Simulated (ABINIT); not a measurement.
# CaF2 (Fluorite): Bethe-Salpeter spectra with ABINIT, part 2 of 3

Wanted: excitons and ε₂ of CaF2 (Fluorite), with cost.

ABINIT 10.8.3; PBE and many-body steps on it, plane waves. Known limits of the many-body steps: not at the basis limit; bindings not settled in the k mesh.

So far. Step 4 (Self-energy, 6×6×6 mesh, 90 bands, screening to 149.7 …): The gap on the mesh goes from 7.33 eV to 10.26 eV, a correction of +2.93 eV. Step 5 (Excitons): The lowest state lies at 9.324 eV, 1.189 eV under the direct gap.

### 6. Triplet (no exchange term)

Level of this step: Bethe-Salpeter equation on PBE with a scissors shift, plane waves, norm-conserving pseudopotentials (ABINIT).

Contents of run.abi:

```
acell 3*1.0 Angstrom
rprim 
  0.000000000000 2.731000000000 2.731000000000
  2.731000000000 0.000000000000 2.731000000000
  2.731000000000 2.731000000000 -0.000000000000
ntypat 2
znucl 20 9
natom 3
typat 1 2 2
xred 
  0.000000000000 0.000000000000 0.000000000000
  0.250000000000 0.250000000000 0.250000000000
  0.750000000000 0.750000000000 0.750000000000
pp_dirpath "pseudos"
pseudos "Ca.upf, F.upf"
ecut 36
ngkpt 6 6 6
nshiftk 1
shiftk 0 0 0
kptopt 1
chksymbreak 0
istwfk *1
occopt 1
irdwfk 1
optdriver 99
bs_calctype 1
mbpt_sciss 2.928 eV
bs_loband 10
nband 15
bs_exchange_term 0
bs_coulomb_term 11
bs_coupling 0
bs_algorithm 1
bs_freq_mesh 0 15 0.1 eV
zcut 0.15 eV
ecuteps 4
ecutwfn 18
inclvkb 2
irdscr 1
indata_prefix "in"
outdata_prefix "out"
tmpdata_prefix "tmp"
```

Run with:

```
$ OMP_NUM_THREADS=1 mpirun -n 4 abinit run.abi > log
```

Numbers of over 12 decimals in the logs are rounded to 6 here.

What it wrote:

```text
.Version 10.8.3 of ABINIT. v10.8.2 released Aug 2026.

 Symmetries : space group Fm -3 m (#225); Bravais cF (face-center cubic)
[... echo of the input left out ...]
== DATASET  1 ==================================================================
-   mpi_nproc: 4, omp_nthreads: 1 (-1 if OMP is not activated)

--- !DatasetInfo
iteration_state: {dtset: 1, }
dimensions: {natom: 3, nkpt: 16, mband: 15, nsppol: 1, nspinor: 1, nspden: 1, mpw: 1018, }
cutoff_energies: {ecut:  18.0, pawecutdg:  -1.0, }
electrons: {nelect:   2.40000000E+01, charge:   0.00000000E+00, occopt:   1.00000000E+00, tsmear:   1.00000000E-02, }

 Exciton: Calculation of dielectric properties by solving the Bethe-Salpeter equation
 in frequency domain and reciprocal space on a transitions basis set.
 Based on a program developed by L. Reining, V. Olevano, F. Sottile,
 S. Albrecht, and G. Onida. Incorporated in ABINIT by M. Giantomassi.

.Using double precision arithmetic ; gwpc =  8

[... cell and pseudopotentials left out ...]
--------------------------------------------------------------------------------

 ==== K-mesh for the wavefunctions ====
 Number of points in the irreducible wedge :    16
[... list of points left out ...]
 Together with 48 symmetry operations and time-reversal symmetry
 yields   216 points in the full Brillouin Zone.

 ==== Q-mesh for the screening function ====
 Number of points in the irreducible wedge :    16
[... list of points left out ...]
 Together with 48 symmetry operations and time-reversal symmetry
 yields   216 points in the full Brillouin Zone.

 vcoul_init : cutoff-mode = AUXILIARY_FUNCTION
 q-points for optical limit:   1
     1)      0.000010    0.000020    0.000030
 setmesh: FFT mesh size selected  =    24x   24x   24
[...]
average of density, n =  0.087168
 r_s =    1.3991
 omega_plasma =   28.4796 [eV]

. Writing resonant excitonic Hamiltonian on file out_BSR; file size=   0.03 [Gb].
 Direct diagonalization of the resonant excitonic Hamiltonian, Matrix size= 1944
. Using LAPACK sequential version.
 Excitonic eigenvalues in eV up to n=   32
   9.29637   9.29913   9.30011   9.70397   9.72643   9.76924   9.78601   9.79542
   9.80420   9.88410   9.88559   9.90324   9.94670   9.94959   9.98354  10.11761
  10.12183  10.13736  10.14407  10.20674  10.22204  10.24026  10.26263  10.27349
  10.27599  10.29629  10.30205  10.30521  10.31149  10.31859  10.31987  10.32015

 First excitonic eigenvalue=    9.30 [eV]
 Last  excitonic eigenvalue=   13.06 [eV]

 GW  direct gap      10.51  0.00 [eV]
 EXC direct gap       9.30  0.00 [eV]
 EXC binding energy   1.22  0.00 [eV]

 Excitonic eigenvalues up to the GW energy gap [eV]
  1 (  9.30  0.00)
  2 (  9.30  0.00)
  3 (  9.30  0.00)
[...]
55 ( 10.50  0.00)
 56 ( 10.51  0.00)

 Macroscopic dielectric function:
 omega [eV] <KS_RPA_nlf>  <GW_RPA_nlf>  <BSE>
   0.0000   1.3264   0.0000   1.2512   0.0000   1.2991   0.0000
   0.1000   1.3265   0.0001   1.2512   0.0000   1.2991   0.0001
   0.2000   1.3266   0.0002   1.2513   0.0001   1.2992   0.0002
[...]
0.8000   1.3287   0.0008   1.2522   0.0004   1.3008   0.0007
   0.9000   1.3292   0.0009   1.2525   0.0004   1.3013   0.0007

 Writing KS-RPA macroscopic dielectric function without local fields to file: out_RPA_NLF_MDF
 Writing GW-RPA macroscopic dielectric function without local fields to file: out_GW_NLF_MDF
 Writing EXC Macroscopic dielectric function to file: out_EXC_MDF

== END DATASET(S) ==============================================================
================================================================================

 -outvars: echo values of variables after computation  --------
           etotal      0.0000000000E+00
            nband          15
             nkpt          16
          spgroup         225
 [... the other variables as echoed above ...]

 Calculation completed.
```

Run time: 1.8 min. Hardware: 4 MPI ranks of Arm Neoverse V2, shared host; peak memory 0.46 GiB.

The lowest triplet lies at 9.296 eV; without spin-orbit coupling triplets are dark, so no spectrum is read.

### 7. Beyond Tamm-Dancoff

run.abi: that of step 6 with these lines changed.

```diff
@@ -28,6 +28,6 @@
 bs_loband 10
-nband 15
-bs_exchange_term 0
+nband 14
+bs_exchange_term 1
 bs_coulomb_term 11
-bs_coupling 0
+bs_coupling 1
 bs_algorithm 1
```

What it wrote:

```text
.Version 10.8.3 of ABINIT. v10.8.2 released Aug 2026.

 Symmetries : space group Fm -3 m (#225); Bravais cF (face-center cubic)
[... echo of the input left out ...]
== DATASET  1 ==================================================================
-   mpi_nproc: 4, omp_nthreads: 1 (-1 if OMP is not activated)

--- !DatasetInfo
iteration_state: {dtset: 1, }
dimensions: {natom: 3, nkpt: 16, mband: 14, nsppol: 1, nspinor: 1, nspden: 1, mpw: 1018, }
cutoff_energies: {ecut:  18.0, pawecutdg:  -1.0, }
electrons: {nelect:   2.40000000E+01, charge:   0.00000000E+00, occopt:   1.00000000E+00, tsmear:   1.00000000E-02, }

 Exciton: Calculation of dielectric properties by solving the Bethe-Salpeter equation
 in frequency domain and reciprocal space on a transitions basis set.
 Based on a program developed by L. Reining, V. Olevano, F. Sottile,
 S. Albrecht, and G. Onida. Incorporated in ABINIT by M. Giantomassi.

.Using double precision arithmetic ; gwpc =  8

[... cell and pseudopotentials left out ...]
--------------------------------------------------------------------------------

 ==== K-mesh for the wavefunctions ====
 Number of points in the irreducible wedge :    16
[... list of points left out ...]
 Together with 48 symmetry operations and time-reversal symmetry
 yields   216 points in the full Brillouin Zone.

 ==== Q-mesh for the screening function ====
 Number of points in the irreducible wedge :    16
[... list of points left out ...]
 Together with 48 symmetry operations and time-reversal symmetry
 yields   216 points in the full Brillouin Zone.

 vcoul_init : cutoff-mode = AUXILIARY_FUNCTION
 q-points for optical limit:   1
     1)      0.000010    0.000020    0.000030
 setmesh: FFT mesh size selected  =    24x   24x   24
[...]
q = (  0.000000  0.000000  0.948440) [r.l.u.]
 q = (  0.000000  0.821374  0.821374) [r.l.u.]
 q = (  0.821374  0.000000  0.821374) [r.l.u.]
 q = (  0.821374  0.821374  0.000000) [r.l.u.]
 Number of electrons calculated from density =   23.9634; Expected =   24.0000
 average of density, n =  0.087168
 r_s =    1.3991
 omega_plasma =   28.4796 [eV]

. Writing resonant excitonic Hamiltonian on file out_BSR; file size=   0.01 [Gb].
. Writing coupling excitonic Hamiltonian on file out_BSC; file size=   0.01 [Gb].
. Direct diagonalization of the full excitonic Hamiltonian, Matrix size= 2592
. Using LAPACK sequential version to solve FHv = ev with H positive definite.
 First excitonic eigenvalue:    9.37 [eV].
 Last  excitonic eigenvalue:   12.79 [eV].

 GW  direct gap      10.51  0.00 [eV]
 EXC direct gap       9.37  0.00 [eV]
 EXC binding energy   1.14  0.00 [eV]

 Excitonic eigenvalues up to the GW energy gap [eV]
*** (  9.37  0.00)
*** (  9.37  0.00)
*** (  9.37  0.00)
[...]
*** ( 10.50  0.00)
*** ( 10.50  0.00)

 Macroscopic dielectric function:
 omega [eV] <KS_RPA_nlf>  <GW_RPA_nlf>  <BSE>
   0.0000   1.1783   0.0000   1.1359   0.0000   1.1567  -0.0000
   0.1000   1.1783   0.0001   1.1359   0.0000   1.1567   0.0000
   0.2000   1.1783   0.0001   1.1360   0.0001   1.1567   0.0001
[...]
0.8000   1.1796   0.0005   1.1365   0.0002   1.1576   0.0003
   0.9000   1.1799   0.0006   1.1366   0.0002   1.1578   0.0004

 Writing KS-RPA macroscopic dielectric function without local fields to file: out_RPA_NLF_MDF
 Writing GW-RPA macroscopic dielectric function without local fields to file: out_GW_NLF_MDF
 Writing EXC Macroscopic dielectric function to file: out_EXC_MDF

== END DATASET(S) ==============================================================
================================================================================

 -outvars: echo values of variables after computation  --------
           etotal      0.0000000000E+00
            nband          14
             nkpt          16
          spgroup         225
 [... the other variables as echoed above ...]

 Calculation completed.
```

Wall time 2.4 min (4 MPI ranks); peak memory 0.61 GiB.

This step gave:

| Property | Result |
| --- | --- |
| direct gap of the transition levels | 10.51 eV |
| transitions in the window | 1296 |
| lowest state | 9.37 eV |
| binding of the lowest state below the direct gap | 1.143 eV |
| Coulomb term of one mesh cell | 0.9084 eV |

The binding is 1.3 times the screened Coulomb term of one mesh cell (0.91 eV), so it is not shown settled.

The lowest state lies at 9.370 eV, 1.143 eV under the direct gap.

### 8. RPA with local fields (no direct term)

run.abi: that of step 7 with these lines changed.

```diff
@@ -28,8 +28,8 @@
 bs_loband 10
-nband 14
+nband 15
 bs_exchange_term 1
-bs_coulomb_term 11
-bs_coupling 1
-bs_algorithm 1
-bs_freq_mesh 0 15 0.1 eV
+bs_coulomb_term 0
+bs_coupling 0
+bs_algorithm 2
+bs_freq_mesh 0 17 0.1 eV
 zcut 0.15 eV
@@ -39,2 +39,4 @@
 irdscr 1
+bs_haydock_niter 300
+bs_haydock_tol -0.02 0
 indata_prefix "in"
```

What it wrote:

```text
.Version 10.8.3 of ABINIT. v10.8.2 released Aug 2026.

 Symmetries : space group Fm -3 m (#225); Bravais cF (face-center cubic)
[... echo of the input left out ...]
== DATASET  1 ==================================================================
-   mpi_nproc: 4, omp_nthreads: 1 (-1 if OMP is not activated)

--- !DatasetInfo
iteration_state: {dtset: 1, }
dimensions: {natom: 3, nkpt: 16, mband: 15, nsppol: 1, nspinor: 1, nspden: 1, mpw: 1018, }
cutoff_energies: {ecut:  18.0, pawecutdg:  -1.0, }
[...]
0.1000   1.3265   0.0001   1.2512   0.0000   1.0853   0.0008
   0.2000   1.3266   0.0002   1.2513   0.0001   1.0853   0.0017
[...]
0.8000   1.3287   0.0008   1.2522   0.0004   1.0853   0.0068
   0.9000   1.3292   0.0009   1.2525   0.0004   1.0853   0.0077

== END DATASET(S) ==============================================================
================================================================================

 -outvars: echo values of variables after computation  --------
           etotal      0.0000000000E+00
            nband          15
             nkpt          16
          spgroup         225
 [... the other variables as echoed above ...]

 Calculation completed.
```

Wall time 4.3 s (4 MPI ranks); peak memory 0.38 GiB; 17 s of CPU time.

Numbers from this step:

```
direct gap of the transition levels : 10.51 eV
transitions in the window           : 1944
```

### 9. Dielectric constant by perturbation theory

ε∞ sets how strongly the crystal screens. Perturbation theory gives it with local fields and without a sum over empty bands.

This step: DFT, PBE, linear response to an electric field, plane waves, norm-conserving pseudopotentials.

Contents of run.abi:

```
acell 3*1.0 Angstrom
rprim 
  0.000000000000 2.731000000000 2.731000000000
  2.731000000000 0.000000000000 2.731000000000
  2.731000000000 2.731000000000 -0.000000000000
ntypat 2
znucl 20 9
natom 3
typat 1 2 2
xred 
  0.000000000000 0.000000000000 0.000000000000
  0.250000000000 0.250000000000 0.250000000000
  0.750000000000 0.750000000000 0.750000000000
pp_dirpath "pseudos"
pseudos "Ca.upf, F.upf"
ecut 36
ngkpt 8 8 8
nshiftk 1
shiftk 0.5 0.5 0.5
chksymbreak 0
ndtset 3
nband 12
occopt 1
istwfk *1
nstep 60
tolwfr1 1e-18
iscf2 -3
rfelfd2 2
kptopt2 2
getwfk2 1
tolwfr2 1e-18
rfelfd3 3
kptopt3 2
getwfk3 1
getddk3 2
tolvrs3 1e-08
rfdir 1 1 1
nqpt2 1
nqpt3 1
qpt 0 0 0
prtwf3 0
prtden 0
optforces1 0
optstress1 0
kptopt1 1
indata_prefix "in"
outdata_prefix "out"
tmpdata_prefix "tmp"
```

What it wrote:

```text
.Version 10.8.3 of ABINIT. v10.8.2 released Aug 2026.

 DATASET    1 : space group Fm -3 m (#225); Bravais cF (face-center cubic)
[... echo of the input left out ...]
== DATASET  1 ==================================================================
-   mpi_nproc: 4, omp_nthreads: 1 (-1 if OMP is not activated)

--- !DatasetInfo
iteration_state: {dtset: 1, }
dimensions: {natom: 3, nkpt: 60, mband: 12, nsppol: 1, nspinor: 1, nspden: 1, mpw: 2848, }
cutoff_energies: {ecut:  36.0, pawecutdg:  -1.0, }
[...]
(from electric field response)
   if specified in the inputs, charge neutrality has been imposed
     j1       j2             matrix element
  dir pert dir pert     real part    imaginary part

[...]
2    3   3    5        -0.0000000000         0.0000000000
   3    3   3    5        -1.1847091023         0.0000000000

== END DATASET(S) ==============================================================
================================================================================

 -outvars: echo values of variables after computation  --------
          spgroup         225
 [... the other variables as echoed above ...]

 Calculation completed.
```

Run time: 4.6 min. Hardware: 4 MPI ranks; peak memory 0.74 GiB.

The field response gives a mean ε∞ of 2.27, which the model screening below takes as its input.

### 10. Model screening

This step: Bethe-Salpeter equation on PBE with a scissors shift, plane waves, norm-conserving pseudopotentials.

Contents of run.abi:

```
acell 3*1.0 Angstrom
rprim 
  0.000000000000 2.731000000000 2.731000000000
  2.731000000000 0.000000000000 2.731000000000
  2.731000000000 2.731000000000 -0.000000000000
ntypat 2
znucl 20 9
natom 3
typat 1 2 2
xred 
  0.000000000000 0.000000000000 0.000000000000
  0.250000000000 0.250000000000 0.250000000000
  0.750000000000 0.750000000000 0.750000000000
pp_dirpath "pseudos"
pseudos "Ca.upf, F.upf"
ecut 36
ngkpt 6 6 6
nshiftk 1
shiftk 0 0 0
kptopt 1
chksymbreak 0
istwfk *1
occopt 1
irdwfk 1
optdriver 99
bs_calctype 1
mbpt_sciss 2.928 eV
bs_loband 10
nband 15
bs_exchange_term 1
bs_coulomb_term 21
bs_coupling 0
bs_algorithm 2
bs_freq_mesh 0 17 0.1 eV
zcut 0.15 eV
ecuteps 4
ecutwfn 18
inclvkb 2
mdf_epsinf 2.27
irdden 1
bs_haydock_niter 300
bs_haydock_tol -0.02 0
indata_prefix "in"
outdata_prefix "out"
tmpdata_prefix "tmp"
```

What it wrote:

```text
.Version 10.8.3 of ABINIT. v10.8.2 released Aug 2026.

 Symmetries : space group Fm -3 m (#225); Bravais cF (face-center cubic)
[... echo of the input left out ...]
== DATASET  1 ==================================================================
-   mpi_nproc: 4, omp_nthreads: 1 (-1 if OMP is not activated)

--- !DatasetInfo
iteration_state: {dtset: 1, }
dimensions: {natom: 3, nkpt: 16, mband: 15, nsppol: 1, nspinor: 1, nspden: 1, mpw: 1018, }
cutoff_energies: {ecut:  18.0, pawecutdg:  -1.0, }
[...]
0.1000   1.3265   0.0001   1.2512   0.0000   1.2951   0.0001
   0.2000   1.3266   0.0002   1.2513   0.0001   1.2952   0.0002
[...]
0.8000   1.3287   0.0008   1.2522   0.0004   1.2967   0.0006
   0.9000   1.3292   0.0009   1.2525   0.0004   1.2971   0.0007

== END DATASET(S) ==============================================================
================================================================================

 -outvars: echo values of variables after computation  --------
           etotal      0.0000000000E+00
            nband          15
             nkpt          16
          spgroup         225
 [... the other variables as echoed above ...]

 Calculation completed.
```

Elapsed: 82 s, on 4 MPI ranks; peak memory 0.43 GiB.

This step gave:

| Item | Value |
| --- | --- |
| direct gap of the transition levels | 10.51 eV |
| transitions in the window | 1944 |
| Coulomb term of one mesh cell | 0.8719 eV |

The ε₂ has structure finer than the step of the table below, so its rows give means over 1 eV, whole bins alone (the curve runs from 0 to 16.9 eV). Peaks (eV: height): BSE 9.4: 2.02, 10.9: 1.57, 11.8: 1.64; no electron-hole interaction 11.3: 1.01, 12.9: 3.79; Kohn-Sham, no shift 8.4: 1.06, 10.0: 3.66.

Mean over the three Cartesian directions of q; broadening 0.15 eV; transition window only. Limits: finite bands, cutoff and mesh; exciton not shown settled in the k mesh. ε₂ against photon energy; means over each step:

```
photon energy (eV)      BSE  no electron-hole interaction  Kohn-Sham, no shift
                 1   7.9e-4                        4.7e-4              0.00105
                 2  0.00168                        9.9e-4              0.00228
                 3  0.00276                       0.00158              0.00384
                 4  0.00427                       0.00234              0.00616
                 5  0.00657                       0.00332               0.0101
                 6   0.0106                       0.00475               0.0182
                 7   0.0193                       0.00700               0.0554
                 8   0.0477                        0.0110                0.394
                 9    0.651                        0.0196                0.801
                10     1.03                        0.0663                 2.60
                11     1.40                         0.442                0.932
                12     1.33                         0.859               0.0774
                13    0.375                          2.62               0.0283
                14   0.0430                         0.806               0.0150
                15   0.0184                        0.0703              0.00930
                16   0.0106                        0.0270              0.00630
```

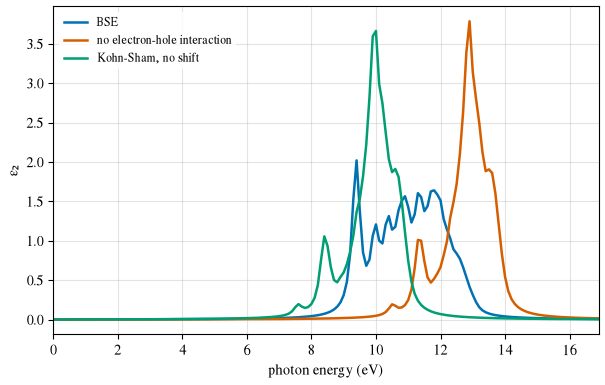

ε₂ against photon energy.

### 11. Empty states on the mesh, 6×6×6 mesh, 27 bands

This step: DFT, PBE, plane waves, norm-conserving pseudopotentials.

Contents of run.abi:

```
acell 3*1.0 Angstrom
rprim 
  0.000000000000 2.731000000000 2.731000000000
  2.731000000000 0.000000000000 2.731000000000
  2.731000000000 2.731000000000 -0.000000000000
ntypat 2
znucl 20 9
natom 3
typat 1 2 2
xred 
  0.000000000000 0.000000000000 0.000000000000
  0.250000000000 0.250000000000 0.250000000000
  0.750000000000 0.750000000000 0.750000000000
pp_dirpath "pseudos"
pseudos "Ca.upf, F.upf"
ecut 36
ngkpt 6 6 6
nshiftk 1
shiftk 0.11 0.21 0.31
kptopt 3
chksymbreak 0
iscf -2
irdden 1
istwfk *1
nband 27
nbdbuf 4
tolwfr 1e-09
nstep 60
prtvol 0
indata_prefix "in"
outdata_prefix "out"
tmpdata_prefix "tmp"
```

What it wrote:

```text
.Version 10.8.3 of ABINIT. v10.8.2 released Aug 2026.

 Symmetries : space group Fm -3 m (#225); Bravais cF (face-center cubic)
[... echo of the input left out ...]
== DATASET  1 ==================================================================
-   mpi_nproc: 4, omp_nthreads: 1 (-1 if OMP is not activated)

--- !DatasetInfo
iteration_state: {dtset: 1, }
dimensions: {natom: 3, nkpt: 216, mband: 27, nsppol: 1, nspinor: 1, nspden: 1, mpw: 2848, }
cutoff_energies: {ecut:  36.0, pawecutdg:  -1.0, }
[...]
-0.03158    0.03380    0.03490    0.03520    0.31586    0.38214    0.38252    0.45646
   0.45695    0.45700    0.66578    0.66912    0.67035    0.89067    0.90971    0.91184
   0.98011    0.98113    0.98158
 prteigrs : prtvol=0 or 1, do not print more k-points.

== END DATASET(S) ==============================================================
================================================================================

 -outvars: echo values of variables after computation  --------
            nband          27
             nkpt         216
          spgroup         225
 [... the other variables as echoed above ...]

 Calculation completed.
```

The job ended after 52 s (4 MPI ranks; peak memory 0.5 GiB).

Numbers from this step:

| Quantity | Value |
| --- | --- |
| gap | 7.389 eV |
| k of the valence top | -0.4817, -0.465, 0.0517 |
| k of the conduction bottom | 0.0183, 0.035, 0.0517 |
| least direct gap | 7.637 eV |
| k points computed | 216 |
| lowest point of the top converged band, above the valence top | 21.12 eV |

On this mesh the gap is 7.389 eV.

[end of part 2 of 3]

[Paths, hosts, dates, memory and timing lines, banners, echoed tables and standing remarks are left out of the program output.]

[Logs are printed without paths, hosts, clocks, repeated set-up lines and the standing remarks that a program may print on its own settings, such as how far it seeks lower states.]

[Runs of the session that timed out or met a known fault of the program may be left out.]

[Hosts, paths, dates, database ids (printed as entryN), source tags and the programs' standing remarks are cut or masked in the printed files.]

[G0W0 gaps are taken among the corrected bands and points alone; a level outside them can change the order at an edge.]

[Where the unnamed code stands beside ABINIT at settings called matched, ABINIT's density can come from a denser mesh and the files from another edition; pairs whose starting gaps differed by over 0.03 eV were left out, so agreement reads better than it is.]
